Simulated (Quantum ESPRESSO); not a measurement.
## HfN: electronic free energy of the static lattice less the lowest against volume, fitted and tested on a withheld row

The database entry behind the starting cell differs from later determinations by our own check (about 0.3 % short), so it need not match the best structure at ambient conditions.

System: HfN, 1 Hf and 1 N in the cell, space group Fm-3m. From the study “HfN (Fm-3m): mode Grüneisen parameters from a pressure series”.

Method: DFT PBEsol, scalar-relativistic, plane waves, PseudoDojo norm-conserving pseudopotentials (Quantum ESPRESSO 7.5). Settings shared by all rows: cutoff 92 Ry, 16×16×16 k-mesh, Marzari-Vanderbilt occupations, smearing width 0.02 Ry, SCF threshold 1.00e-12 Ry. This run has no spin polarisation although its electron count is odd.

Each row is one run; the cell is scaled evenly and the fractional positions agree within 0.0002.

Results; the value marked ? is withheld (times on 8 MPI ranks of Arm Neoverse V1, shared host):

```tsv
volume (Å³/atom)	electronic free energy of the static lattice less the lowest (meV/atom)	time
10.693	39.83	14 s
10.812	26.50	16 s
10.937	?	16 s
11.071	7.21	16 s
11.213	1.89	17 s
11.367	0.00	17 s
11.53	2.07	17 s
```

Q: Choose a law, fit it, and give the withheld electronic free energy of the static lattice less the lowest (volume = 10.937 Å³/atom).

**Law.** Energy against volume follows the Birch–Murnaghan form, which is a polynomial in the Eulerian strain: third order, a cubic in t = (V/11.071)^(−2/3) − 1. In symbols, E = c0 + c1 t + c2 t² + c3 t³, with electronic free energy of the static lattice less the lowest in meV/atom.

**Fit.** Least squares on 6 rows gives c0 = 7.2146, c1 = 831.222, c2 = 23925.7 and c3 = 668.15.

```tsv
volume (Å³/atom)	t	computed	fit	computed − fit
10.693	0.02343	39.83	39.833	-0.003
10.812	0.015907	26.50	26.493	0.007
11.071	0	7.21	7.215	-0.005
11.213	-0.0084605	1.89	1.894	-0.004
11.367	-0.017436	0.00	-0.008	0.008
11.53	-0.026719	2.07	2.073	-0.003
```

The slope vanishes at t = -0.01738, so the minimum lies at V = 11.071 × (1 + t)^(−3/2) = 11.37 Å³/atom. There B = V d²E/dV² = (4/9)(1 + t)² (d²E/dt²) / V = 289 GPa.

**Prediction.** At volume = 10.937 Å³/atom, t = 0.0081514, so the law predicts 15.580 meV/atom. The computed value is 15.53 meV/atom, 0.050 below the prediction. The row lies between fitted rows, so this is an interpolation. The miss is 9.3 times the rms residual of the fit, 0.005.

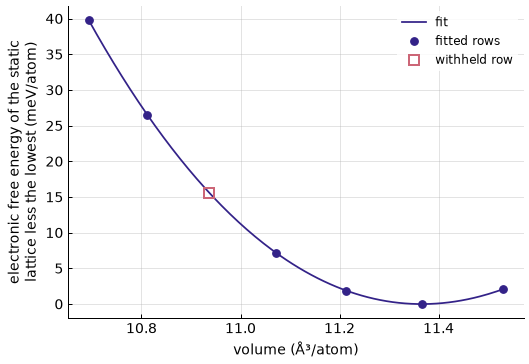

The rows, the fitted law and the withheld row.

[Host names and launcher messages were left out of these logs when they were recorded.]

[Logs are printed without paths, hosts, clocks, repeated set-up lines and the standing remarks that a program may print on its own settings, such as how far it seeks lower states.]

[Hosts, paths, dates, database ids (printed as entryN), source tags and the programs' standing remarks are cut or masked in the printed files.]
